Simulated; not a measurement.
# Absorption coefficient of NaH

NaH, cubic, space group Fm3̄m (No. 225), a = 4.880 Å. The run used LDA, for independent particles, on a mesh of 10 × 10 × 10 k-points, with Gaussian lines of 0.17 eV full width. The curve follows from the dielectric function.

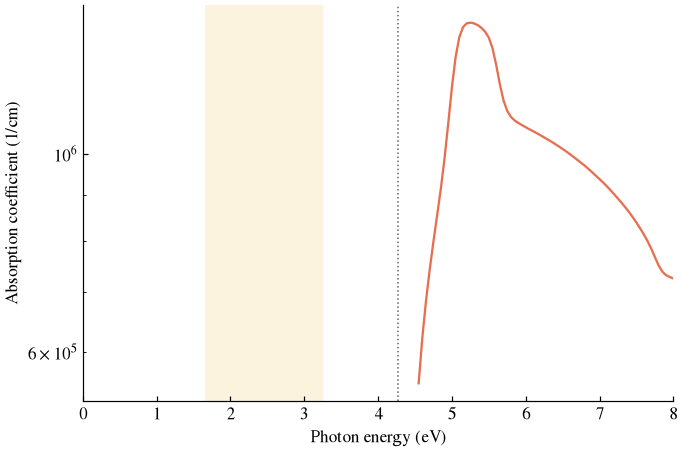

The dotted line marks the smallest vertical gap on the mesh, 4.27 eV. The absorption curve is drawn from 4.5 eV on, since nearer the gap the width of the lines shapes it. At 5.5 eV the coefficient is 1.3 × 10⁶ per cm, so the intensity falls to 1/e within 7.41 nm. Visible light is shaded. All of it lies below the calculated gap, so a perfect crystal would be colourless at this level.

Weak waves in the curves can still stem from the k-mesh. The attraction between electron and hole is left out; with a gap this wide it binds excitons that shape the first part of a measured spectrum. Local fields are left out too. The smallest gap of all, 3.36 eV on the mesh, is indirect; the weak absorption that sets in there needs phonons and is missing here. LDA as a rule gives too small gaps, so direct absorption probably starts at a higher energy in the real crystal.

Run time: 3.8 s on 4 threads of Arm Neoverse N1, shared host (SCF and optical response, LDA, NaH, 2 atoms, k-mesh 8×8×8, cutoff 420 eV, dense mesh 10×10×10).
